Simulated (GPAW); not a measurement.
# Quasiparticle gap of BiTeI (P3m1) in GPAW

Aim: the G0W0 gap of BiTeI (P3m1) on LDA, step by step.

Main program and level: GPAW 26.7.0; LDA and many-body steps on it, plane waves.

**Experimental background.**

- Gap 0.38 eV: onset of interband transitions in optical conductivity (n-type crystal, Fermi level in conduction band); infrared reflectance, Kramers-Kronig; bulk crystal (single crystal, n-type about 5e19 cm-3) (“Temperature dependent infrared spectroscopy of the Rashba spin-splitting semiconductor BiTeI”, 2012, arxiv:1209.1656).

## (1) Set-up

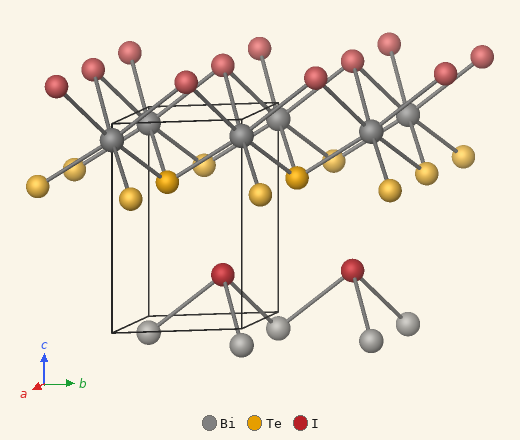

The starting structure, seen slightly off an axis (bismuth grey, tellurium orange, iodine red). 1×2×1 cells are drawn. Some periodic images of atoms are drawn too.

As a file:

```cif
data_structure
_symmetry_space_group_name_H-M 'P3m1'
_symmetry_Int_Tables_number 156
_cell_length_a 4.3391
_cell_length_b 4.3391
_cell_length_c 6.8540
_cell_angle_alpha 90.000
_cell_angle_beta 90.000
_cell_angle_gamma 120.000
_cell_volume 111.76
loop_
_atom_site_label
_atom_site_type_symbol
_atom_site_symmetry_multiplicity
_atom_site_Wyckoff_symbol
_atom_site_fract_x
_atom_site_fract_y
_atom_site_fract_z
_atom_site_occupancy
Bi1 Bi 1 a 0.00000 0.00000 0.92134 1
Te1 Te 1 c 0.66667 0.33333 0.68688 1
I1 I 1 b 0.33333 0.66667 0.21109 1
```

The lattice is a measured one from papers, the positions are the Materials Project's; both are kept fixed. Spin-orbit coupling is left out unless a step names it.

## (2) Ground state

This step: GPAW 26.7.0; DFT, LDA, plane waves, PAW.

The ground-state density comes first.

run.py reads:

```python
import json
import numpy as np
from gpaw.mpi import world
from ase import Atoms
from gpaw import GPAW, PW, FermiDirac

atoms = Atoms(['Bi', 'Te', 'I'],
    cell=[[4.3391000984, -0.0000000228, 0.0000000000],
      [-2.1695500294, 3.7577709262, 0.0000000000],
      [0.0000000000, 0.0000000000, 6.8540000000]],
    scaled_positions=[[0.0000000000, 0.0000000000, 0.9213350900],
      [0.6666666667, 0.3333333333, 0.6868790400],
      [0.3333333333, 0.6666666667, 0.2110858600]],
    pbc=(True, True, True))
calc = GPAW(mode=PW(450),
    xc='LDA',
    kpts={'size': (6, 6, 4), 'gamma': True},
    occupations=FermiDirac(0.001),
    nbands=-7,
    convergence={'density': 1e-6, 'bands': -3},
    maxiter=100,
    txt='gs.txt')
atoms.calc = calc
res = {'energy': atoms.get_potential_energy()}
kpts = calc.get_ibz_k_points()
res['kpts'] = kpts
res['eigenvalues'] = [calc.get_eigenvalues(kpt=k) for k in range(len(kpts))]
res['n_electrons'] = calc.get_number_of_electrons()
calc.write('gs.gpw')

if world.rank == 0:
    with open('result.json', 'w') as f:
        json.dump(res, f, default=lambda x: x.tolist())
```

Launch:

```
mpirun -n 4 gpaw python run.py
```

Numbers of over 12 decimals in the logs are rounded to 6 here.

The log of the run:

```text
__  _  _
 | _ |_)|_||  |
 |__||  | ||/\| - 26.7.0

Input parameters:
  mode=PW(ecut=450.000000),
  convergence={'density': 1e-06, 'bands': -3},
  kpts=MonkhorstPack(size=(6, 6, 4), gamma=True),
  maxiter=100,
  nbands=-7,
  occupations=Occupations(name='fermi-dirac', width=0.001, fixmagmom=False),
  xc=XC(name='LDA')
  [... matrices ...]
Diagonalizing LCAO Hamiltonian
Converting LCAO to pw mode

       Bi
             Te

         I

Atoms  # Å, Bohr magnetons
|   | symbol |        x |        y |        z |    initial magnetic moments |
| 0 |     Bi | 0.000000 | 0.000000 | 6.314831 | ( 0.0000,  0.0000,  0.0000) |
| 1 |     Te | 2.169550 | 1.252590 | 4.707869 | ( 0.0000,  0.0000,  0.0000) |
| 2 |      I | 0.000000 | 2.505181 | 1.446782 | ( 0.0000,  0.0000,  0.0000) |

Unit cell  # Å
| periodic |         x |         y |        z |  lengths |     angles |
|      yes |  4.339100 | -0.000000 | 0.000000 | 4.339100 |  90.000000 |
|      yes | -2.169550 |  3.757771 | 0.000000 | 4.339100 |  90.000000 |
|      yes |  0.000000 |  0.000000 | 6.854000 | 6.854000 | 120.000000 |

Number of symmetries: 6
Symmetry operations  # r_c * U_cc + t_c -> r_c
|   | kind |            matrix            |
| 0 |  σ   |  1, 1, 0,  0,-1, 0,  0, 0, 1 |
| 1 |  E   |  1, 0, 0,  0, 1, 0,  0, 0, 1 |
| 2 |  C3  |  0, 1, 0, -1,-1, 0,  0, 0, 1 |
| 3 |  σ   |  0,-1, 0, -1, 0, 0,  0, 0, 1 |
| 4 |  σ   | -1, 0, 0,  1, 1, 0,  0, 0, 1 |
| 5 |  C3  | -1,-1, 0,  1, 0, 0,  0, 0, 1 |

BZ-sampling:
  Number of BZ points: 144
  Number of IBZ points: 24

  Monkhorst-Pack size: [6, 6, 4]
  Monkhorst-Pack shift: [0.083333, 0.083333, 0.125]

K-points  # in reciprocal-cell coordinates
|     |                                coordinates |     weight |
|   0 | (  0.00000000,   0.00000000,   0.00000000) | 0.00694444 |
|   1 | (  0.00000000,   0.00000000,   0.25000000) | 0.01388889 |
|   2 | (  0.00000000,   0.00000000,   0.50000000) | 0.00694444 |
|   3 | (  0.16666667,   0.00000000,  -0.25000000) | 0.04166667 |
|   4 | (  0.16666667,   0.00000000,   0.00000000) | 0.04166667 |
|   5 | (  0.16666667,   0.00000000,   0.25000000) | 0.04166667 |
|   6 | (  0.16666667,   0.00000000,   0.50000000) | 0.04166667 |
|   7 | (  0.33333333,  -0.16666667,   0.00000000) | 0.04166667 |
|   8 | (  0.33333333,  -0.16666667,   0.25000000) | 0.08333333 |
|   9 | (  0.33333333,  -0.16666667,   0.50000000) | 0.04166667 |
| ... |                                            |            |
|  23 | (  0.50000000,   0.50000000,   0.50000000) | 0.02083333 |

Plane wave coefficients: 2442
Cutoff: 450.000000 eV

Spin-components: 1 (collinear spins)
Bands:           21
Projectors:      16
Spin-degeneracy: 2
Datatype:        complex128

  Storage: CPU
  Wave functions: 19_587_456 bytes (4_896_864 per core)
  Projectors: 26_116_608 bytes (6_529_152 per core)
  [... matrices ...]
Parallelization:
  kpt:    4
  domain: 1
  band:   1

Density:
  Valence electrons: 28.0
  Components: 1
  Grid points: [24 24 35]
  Charge: 0.0  # |e|

Potential:
  Grid points: [24 24 35]

species:
  Bi:
    name:    Bismuth
    Z:       83.0
    valence: 15
    core:    68
    charge:  0.0  # [|e|]
    compensation charges:
      type: gauss
      rc: 0.38  # [Å]
      lmax: 2
    cutoffs:
      filter: 2.23  # [Å]
      core: 2.33  # [Å]
    projectors
    | kind |    occ | energy [eV] | rcut [Å] |
    |   6s |  2.000 |     -14.665 |    1.286 |
    |   6p |  3.000 |      -4.777 |    1.275 |
    |   5d | 10.000 |     -27.225 |    1.349 |
    |    s |        |      12.546 |    1.286 |
    |    p |        |      22.434 |    1.275 |
    |    d |        |      -0.013 |    1.349 |

    Using partial waves for Bi as LCAO basis

  Te:
    name:    Tellurium
    Z:       52.0
    valence: 6
    core:    46
    charge:  0.0  # [|e|]
    compensation charges:
      type: gauss
      rc: 0.36  # [Å]
      lmax: 2
    cutoffs:
      filter: 2.09  # [Å]
      core: 3.17  # [Å]
    projectors
    | kind |    occ | energy [eV] | rcut [Å] |
    |   5s |  2.000 |     -15.337 |    1.180 |
    |   5p |  4.000 |      -6.113 |    1.196 |
    |    s |        |      11.875 |    1.180 |
    |    p |        |      21.098 |    1.196 |
    |    d |        |       0.000 |    1.238 |

    Using partial waves for Te as LCAO basis

  I:
    name:    Iodine
    Z:       53.0
    valence: 7
    core:    46
    charge:  0.0  # [|e|]
    compensation charges:
      type: gauss
      rc: 0.37  # [Å]
      lmax: 2
    cutoffs:
      filter: 2.06  # [Å]
      core: 2.90  # [Å]
    projectors
    | kind |    occ | energy [eV] | rcut [Å] |
    |   5s |  2.000 |     -17.626 |    1.164 |
    |   5p |  5.000 |      -7.241 |    1.164 |
    |    s |        |       9.585 |    1.164 |
    |    p |        |      19.970 |    1.164 |
    |    d |        |       0.000 |    1.164 |

    Using partial waves for I as LCAO basis

Reference energy: -962559.329047  # eV

eigensolver:
  PPCG
  Converge bands: -3
  niter=2

density mixing:
  MSR1-Mixer
  Pratt-step length: 0.05
  Maximum mixing coefficient: 0.75
  Old densities: 10
  SVD Regularization: 0.005
  Good broyden scale: 1.0
  Trust region scale: 1.0
  Backstep threshold: 4.0
  History deletion threshold: 6.0
  Fourier metric: weight=20.0, sigma=0.015

occupation numbers:
  Fermi-Dirac:
    width: 0.0010  # eV

poisson solver:
  ecut: 3600.000000  # eV

xc functional:
  name: None

Initialization done in: 1.987 s

convergence criteria:
- Maximum integral of absolute [dens]ity change: 1e-06 electrons / valence electron
- Maximum [total energy] change in last 3 cyles: 0.0005 eV / valence electron
- Maximum integral of absolute [eigenst]ate change: 4e-08 eV^2 / valence electron
maximum number of iterations: 100

SCF iterations
|iter     |     time |      energy | eigst |  dens |
|iter:   1|  |  -12.380855 | +1.01 |       |
|iter:   2|  |  -12.336935 | -0.66 | -1.35 |
|iter:   3|  |  -12.214512 | -2.02 | -1.40 |
|iter:   4|  |  -12.211016 | -2.92 | -1.85 |
|iter:   5|  |  -12.210083c| -3.43 | -2.22 |
|iter:   6|  |  -12.209305c| -4.16 | -2.48 |
|iter:   7|  |  -12.209334c| -5.39 | -3.27 |
|iter:   8|  |  -12.209354c| -5.82 | -3.69 |
|iter:   9|  |  -12.209355c| -6.82 | -4.42 |
|iter:  10|  |  -12.209355c| -7.93c| -4.88 |
|iter:  11|  |  -12.209355c| -8.28c| -5.38 |
|iter:  12|  |  -12.209355c| -8.68c| -5.99 |
|iter:  13|  |  -12.209355c| -9.41c| -6.63c|

Converged in 13 steps
SCF loop duration: 7.375 s (0.567 s/step)
Energy contributions relative to reference atoms: (reference = -962559.329047)
  [... matrices ...]
Energy contributions:
  Kinetic:          34.256276
  Coulomb:         -32.640909
  Zero:             -1.279153
  External:          0.000000
  Xc:              -12.545570
  Entropy:          -0.000000
  Spinorbit:         0.000000
  ----------------------------
  Free energy:     -12.209355
  Extrapolated:    -12.209355

dipole moment: (-8.537097, -14.724057, 12.101939)  # |e|*Ang

Fermi level: 4.768
Eigenvalues  # (at kpt = [0.000, 0.000, 0.000])
| band index |      eig [eV] | occ [0-2] |
|          0 |       -18.761 |     2.000 |
|        ... |               |           |
|          6 |        -7.596 |     2.000 |
|          7 |        -4.307 |     2.000 |
|          8 |         2.048 |     2.000 |
|          9 |         2.487 |     2.000 |
|         10 |         2.487 |     2.000 |
|         11 |         3.075 |     2.000 |
|         12 |         3.075 |     2.000 |
|         13 |         3.366 |     2.000 |
|         14 |         5.331 |     0.000 |
|         15 |         6.124 |     0.000 |
|         16 |         6.124 |     0.000 |
|         17 |         9.896 |     0.000 |
|         18 |        10.367 |     0.000 |
|         19 |        11.226 |     0.000 |
|         20 |        11.226 |     0.000 |

Gap: 1.111 eV
Transition (v -> c):
  (s=0, k=5, n=13, [0.17, 0.00, 0.25]) -> (s=0, k=2, n=14, [0.00, 0.00, 0.50])
Direct/indirect transitions are different
Direct gap: 1.197 eV
Transition at: (s=0, k=2, n=13, [0.00, 0.00, 0.50])
# Writing to gs.gpw (mode='')
  [... matrices ...]
```

Elapsed: 11 s, on 4 MPI ranks of Intel Xeon Platinum 8259CL at 2.50GHz (Skylake/Cascade Lake), shared host; peak memory 0.73 GiB.

This step gave:

- total energy: -12.21 eV
- gap: 1.111 eV
- k of the valence top: 0.1667, 0, 0.25
- k of the conduction bottom: 0, 0, 0.5
- least direct gap: 1.197 eV

The gap is indirect, with the least direct gap 0.09 eV higher.

## (3) Bands along the symmetry lines

Levels along a band path, at the cheap level, show where the edges lie and whether the meshes to come will hold them.

run.py reads:

```python
import json
import numpy as np
from gpaw.mpi import world
from gpaw import GPAW

path = [[0.000000, 0.000000, 0.000000],
    [0.062500, 0.000000, 0.000000],
    [0.125000, 0.000000, 0.000000],
    [0.187500, 0.000000, 0.000000],
    [0.250000, 0.000000, 0.000000],
    [0.312500, 0.000000, 0.000000],
    [0.375000, 0.000000, 0.000000],
    [0.437500, 0.000000, 0.000000],
    [0.500000, 0.000000, 0.000000],
    [0.479167, 0.041667, 0.000000],
    [0.458333, 0.083333, 0.000000],
    [0.437500, 0.125000, 0.000000],
    [0.416667, 0.166667, 0.000000],
    [0.395833, 0.208333, 0.000000],
    [0.375000, 0.250000, 0.000000],
    [0.354167, 0.291667, 0.000000],
    [0.333333, 0.333333, 0.000000],
    [0.291667, 0.291667, 0.000000],
    [0.250000, 0.250000, 0.000000],
    [0.208333, 0.208333, 0.000000],
    [0.166667, 0.166667, 0.000000],
    [0.125000, 0.125000, 0.000000],
    [0.083333, 0.083333, 0.000000],
    [0.041667, 0.041667, 0.000000],
    [0.000000, 0.000000, 0.000000],
    [0.000000, 0.000000, 0.062500],
    [0.000000, 0.000000, 0.125000],
    [0.000000, 0.000000, 0.187500],
    [0.000000, 0.000000, 0.250000],
    [0.000000, 0.000000, 0.312500],
    [0.000000, 0.000000, 0.375000],
    [0.000000, 0.000000, 0.437500],
    [0.000000, 0.000000, 0.500000],
    [0.062500, 0.000000, 0.500000],
    [0.125000, 0.000000, 0.500000],
    [0.187500, 0.000000, 0.500000],
    [0.250000, 0.000000, 0.500000],
    [0.312500, 0.000000, 0.500000],
    [0.375000, 0.000000, 0.500000],
    [0.437500, 0.000000, 0.500000],
    [0.500000, 0.000000, 0.500000],
    [0.479167, 0.041667, 0.500000],
    [0.458333, 0.083333, 0.500000],
    [0.437500, 0.125000, 0.500000],
    [0.416667, 0.166667, 0.500000],
    [0.395833, 0.208333, 0.500000],
    [0.375000, 0.250000, 0.500000],
    [0.354167, 0.291667, 0.500000],
    [0.333333, 0.333333, 0.500000],
    [0.291667, 0.291667, 0.500000],
    [0.250000, 0.250000, 0.500000],
    [0.208333, 0.208333, 0.500000],
    [0.166667, 0.166667, 0.500000],
    [0.125000, 0.125000, 0.500000],
    [0.083333, 0.083333, 0.500000],
    [0.041667, 0.041667, 0.500000],
    [0.000000, 0.000000, 0.500000],
    [0.500000, 0.000000, 0.500000],
    [0.500000, 0.000000, 0.437500],
    [0.500000, 0.000000, 0.375000],
    [0.500000, 0.000000, 0.312500],
    [0.500000, 0.000000, 0.250000],
    [0.500000, 0.000000, 0.187500],
    [0.500000, 0.000000, 0.125000],
    [0.500000, 0.000000, 0.062500],
    [0.500000, 0.000000, 0.000000],
    [0.333333, 0.333333, 0.500000],
    [0.333333, 0.333333, 0.437500],
    [0.333333, 0.333333, 0.375000],
    [0.333333, 0.333333, 0.312500],
    [0.333333, 0.333333, 0.250000],
    [0.333333, 0.333333, 0.187500],
    [0.333333, 0.333333, 0.125000],
    [0.333333, 0.333333, 0.062500],
    [0.333333, 0.333333, 0.000000]]
calc = GPAW('gs.gpw').fixed_density(kpts=path,
    symmetry='off',
    nbands=24,
    convergence={'bands': 20},
    txt='bands.txt')
res = {}
kpts = calc.get_ibz_k_points()
res['kpts'] = kpts
res['eigenvalues'] = [calc.get_eigenvalues(kpt=k) for k in range(len(kpts))]
res['n_electrons'] = calc.get_number_of_electrons()

if world.rank == 0:
    with open('result.json', 'w') as f:
        json.dump(res, f, default=lambda x: x.tolist())
```

Launch:

```
mpirun -n 4 gpaw python run.py
```

The log of the run:

```text
Diagonalizing LCAO Hamiltonian
Converting LCAO to pw mode
convergence criteria:
- Maximum integral of absolute [eigenst]ate change: 4e-08 eV^2 / valence electron
maximum number of iterations: 100

SCF iterations
|iter     |     time |      energy | eigst |  dens |
|iter:   1|  |             | +1.63 |       |
|iter:   2|  |             | -0.10 |       |
|iter:   3|  |             | -1.77 |       |
[...]
|iter:   7|  |             | -6.50 |       |
|iter:   8|  |             | -7.36 |       |
|iter:   9|  |             | -8.10c|       |
SCF steps: 9
  __  _  _
 | _ |_)|_||  |
 |__||  | ||/\| - 26.7.0

Input parameters:
  mode=PW(ecut=450.000000),
  convergence={'bands': 20},
  gpts=array([24, 24, 35]),
  kpts=KPoints(kpts=array([[0.      , 0.      , 0.      ],
         [0.0625  , 0.      , 0.      ],
         [0.125   , 0.      , 0.      ],
         [0.1875  , 0.      , 0.      ],
[...]
[0.479167, 0.041667, 0.      ],
         [0.458333, 0.083333, 0.      ],
[...]
[0.416667, 0.166667, 0.      ],
[...]
[0.5     , 0.      , 0.0625  ],
         [0.5     , 0.      , 0.      ],
[...]
[0.333333, 0.333333, 0.125   ],
         [0.333333, 0.333333, 0.0625  ],
         [0.333333, 0.333333, 0.      ]])),
  maxiter=100,
  nbands=24,
  occupations=Occupations(name='fermi-dirac', width=0.001, fixmagmom=False),
  parallel={},
  symmetry=Symmetry(point_group=False, time_reversal=False),
  xc=XC(name='LDA')
  [... matrices ...]
timing:  # [seconds]
  Total: 0.046  # ━━━━━━━━━━━━━━━━━━━━━━━━━━━━━━━━━━━━━━━━━━━━━━━━━━━━━━━━━━━
```

The job ended after 20 s (4 MPI ranks; peak memory 0.87 GiB; 81 s of CPU time).

Numbers from this step:

* gap: 1.081 eV
* k of the valence top: 0.0417, 0.0417, 0.5
* k of the conduction bottom: 0, 0, 0.5
* least direct gap: 1.197 eV

The gap is 1.081 eV, −0.030 eV from the run before at this level.

Electronic bands along the path, in eV, zero at the top of the highest filled band:

```tsv
point	band 11	band 12	band 13	band 14	band 15	band 16	band 17	band 18
Γ	-1.48	-0.89	-0.89	-0.60	1.36	2.15	2.15	5.93
M	-2.91	-2.10	-0.89	-0.53	1.69	2.87	4.23	4.40
K	-3.24	-2.07	-1.86	-1.11	3.70	4.00	4.04	5.85
Γ	-1.48	-0.89	-0.89	-0.60	1.36	2.15	2.15	5.93
A	-1.55	-0.73	-0.73	-0.12	1.08	1.91	1.91	5.72
L	-2.58	-1.63	-1.28	-1.00	2.48	2.64	3.49	4.88
H	-3.70	-1.03	-0.75	-0.32	2.32	2.76	3.23	6.54
A	-1.55	-0.73	-0.73	-0.12	1.08	1.91	1.91	5.72
jump to L	-2.58	-1.63	-1.28	-1.00	2.48	2.64	3.49	4.88
M	-2.91	-2.10	-0.89	-0.53	1.69	2.87	4.23	4.40
jump to H	-3.70	-1.03	-0.75	-0.32	2.32	2.76	3.23	6.54
K	-3.24	-2.07	-1.86	-1.11	3.70	4.00	4.04	5.85
```

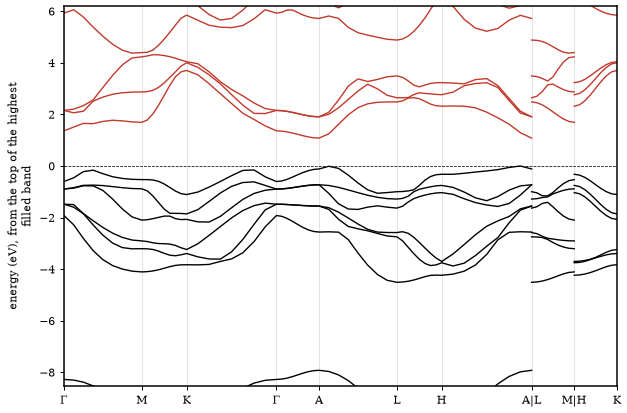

Electronic bands along the path; lines of filled and empty bands in two colours.

## (4) Empty states on the mesh, 3×3×4 mesh, 263 bands

The sums over transitions need many empty states on a uniform mesh; this step solves for them.

run.py reads:

```python
import json
import numpy as np
from gpaw.mpi import world
from gpaw import GPAW

calc = GPAW('gs.gpw').fixed_density(kpts={'size': (3, 3, 4), 'gamma': True},
    parallel={'domain': 1, 'band': 1},
    txt='nscf.txt')
calc.diagonalize_full_hamiltonian(nbands=263)
calc.write('full.gpw', mode='all')
res = {}
kpts = calc.get_ibz_k_points()
res['kpts'] = kpts
res['eigenvalues'] = [calc.get_eigenvalues(kpt=k) for k in range(len(kpts))]
res['n_electrons'] = calc.get_number_of_electrons()

if world.rank == 0:
    with open('result.json', 'w') as f:
        json.dump(res, f, default=lambda x: x.tolist())
```

Launch:

```
mpirun -n 4 gpaw python run.py
```

The log of the run:

```text
Diagonalizing LCAO Hamiltonian
Converting LCAO to pw mode
convergence criteria:
- Maximum integral of absolute [eigenst]ate change: 4e-08 eV^2 / valence electron
maximum number of iterations: 100

SCF iterations
|iter     |     time |      energy | eigst |  dens |
|iter:   1|  |             | +0.99 |       |
|iter:   2|  |             | -0.66 |       |
|iter:   3|  |             | -2.24 |       |
[...]
|iter:   7|  |             | -5.89 |       |
|iter:   8|  |             | -6.71 |       |
|iter:   9|  |             | -7.86c|       |
SCF steps: 9
  __  _  _
 | _ |_)|_||  |
 |__||  | ||/\| - 26.7.0

Input parameters:
  mode=PW(ecut=450.000000),
  convergence={'density': 1e-06, 'bands': -3},
  gpts=array([24, 24, 35]),
  kpts=MonkhorstPack(size=(3, 3, 4), gamma=True),
  maxiter=100,
  nbands=21,
  occupations=Occupations(name='fermi-dirac', width=0.001, fixmagmom=False),
  parallel={'domain': 1, 'band': 1},
  xc=XC(name='LDA')
Matrix size: 2442x2442
# Writing to full.gpw (mode='all')
  [... matrices ...]

timing:  # [seconds]
  Total: 31.562  # ━━━━━━━━━━━━━━━━━━━━━━━━━━━━━━━━━━━━━━━━━━━━━━━━━━━━━━━━━━
```

Run time: 38 s. Hardware: 4 MPI ranks; peak memory 2.6 GiB; 2.5 min of CPU time.

Numbers from this step:

```
gap                                                           : 1.197 eV
k of the valence top                                          : 0, 0, 0.5
k of the conduction bottom                                    : 0, 0, 0.5
least direct gap                                              : 1.197 eV
k points computed                                             : 10
lowest point of the top converged band, above the valence top : 89.9115 eV
```

On this mesh the gap is 1.197 eV. The earlier step found 1.111 eV, so this mesh misses an edge.

[end of part 1 of 2]

[Paths, hosts, dates, memory and timing lines, banners, echoed tables and standing remarks are left out of the program output.]

[Logs are printed without paths, hosts, clocks, repeated set-up lines and the standing remarks that a program may print on its own settings, such as how far it seeks lower states.]

[Runs of the session that timed out or met a known fault of the program may be left out.]

[Hosts, paths, dates, database ids (printed as entryN), source tags and the programs' standing remarks are cut or masked in the printed files.]
